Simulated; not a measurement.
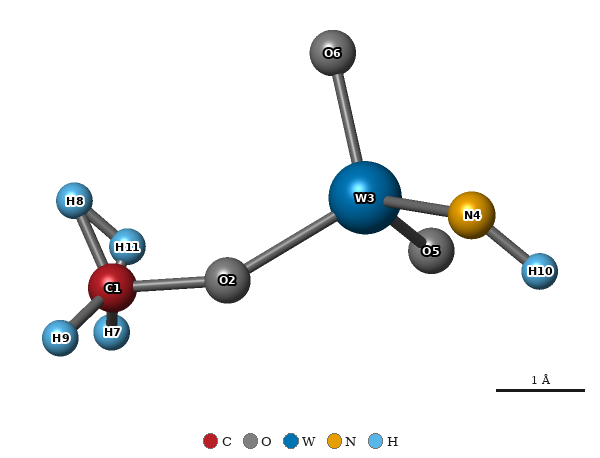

Fig. 1: The structure as given in the input (ball-and-stick view, seen at a tilt; atoms are numbered from 1 in the order of the input). Sticks mark near contacts. Bond lengths as drawn: C–H 0.52 to 1.09 Å, C–O 1.41 Å, H–H 0.80 Å, H–N 1.01 Å, N–W 1.94 Å and O–W 1.71 to 1.87 Å.

## Run report: CH5NO3W, single-point calculation

The run: single-point calculation of CH5NO3W. Method and program: RKS SPW92/x2c-TZVPPall.

Some settings of this run were made unusual or wrong on purpose. The geometry comes from this level: PBE0-D4/def2-TZVP.

Input:
```yaml
crystal:
  periodic: [false, false, false]
  atoms:
    - {symbol: C, position_ang: [-2.130356, 0.406548, -0.189896]}
    - {symbol: O, position_ang: [-0.852204, -0.175968, -0.233083]}
    - {symbol: W, position_ang: [0.932358, 0.303774, 0.030586]}
    - {symbol: N, position_ang: [2.025540, -1.292012, 0.216831]}
    - {symbol: O, position_ang: [1.495030, 1.201976, -1.311662]}
    - {symbol: O, position_ang: [1.058485, 1.241652, 1.454279]}
    - {symbol: H, position_ang: [-2.278208, 1.059125, -1.054799]}
    - {symbol: H, position_ang: [-2.259201, 0.988768, 0.726990]}
    - {symbol: H, position_ang: [-2.876262, -0.390752, -0.214923]}
    - {symbol: H, position_ang: [2.585221, -1.668290, -0.533395]}
    - {symbol: H, position_ang: [-1.830356, 0.706548, 0.110104]}
basis:
  gaussian: {orbitals: x2c-TZVPPall}
hamiltonian: {xc: {name: SPW92}}
scf: {lower_state_search: light}
```

Machine: 4 threads of Intel Xeon, 15 GiB of memory available, shared host.

Run as:
```bash
dft run in.yaml --threads 4 --pin off --events-out ev --progress --plain --max-ram 11315MiB
```

The program's output:
```
Functional definition: SPW92
  name "SPW92"
  cite "Dirac, Proc. Camb. Phil. Soc. 26, 376 (1930) doi:10.1017/S0305004100016108"
  cite "Slater, Phys. Rev. 81, 385 (1951) doi:10.1103/PhysRev.81.385"
  cite "Perdew & Wang, Phys. Rev. B 45, 13244 (1992) doi:10.1103/PhysRevB.45.13244"
  exchange = slater_x
  correlation = pw_c
1874 factors; their error is unknown
mean field evaluation 1: about -447690.7940 eV, gradient 1.6e2 eV
mean field evaluation 2: about -447298.1635 eV, gradient 4.2e2 eV
mean field evaluation 4: about -447724.6586 eV, gradient 6.7e1 eV
mean field evaluation 8: about -447727.7045 eV, gradient 3.7e1 eV
mean field evaluation 16: about -447732.4065 eV, gradient 7.3e-2 eV
mean field evaluation 32: about -447731.8821 eV, gradient 3.1e0 eV
mean field -447732.38989354 eV, -16453.8618446736 hartree, gradient 6.5e-5 eV, S^2 0.000000; 2 other end points of the search recorded, 0 dependent functions left out
reference -447732.38995659 eV, -16453.8618469907 hartree; 58, 58 occupied and 264, 264 virtual orbitals, 1874 factors
Total energy: -447732.38995659 eV, -16453.8618469907 hartree
Relativity: scalar
```

Outcome:

- outcome: converged
- total energy: −447732.3900 eV
- SCF solution under orbital rotations: stable
- wall time: 3.7 s (CPU time 12 s)
- peak memory: 0.69 GiB

The input was spoiled on purpose: two atoms are placed far too close. The run converged all the same; its numbers are those of the faulty input and shouldn't be used.
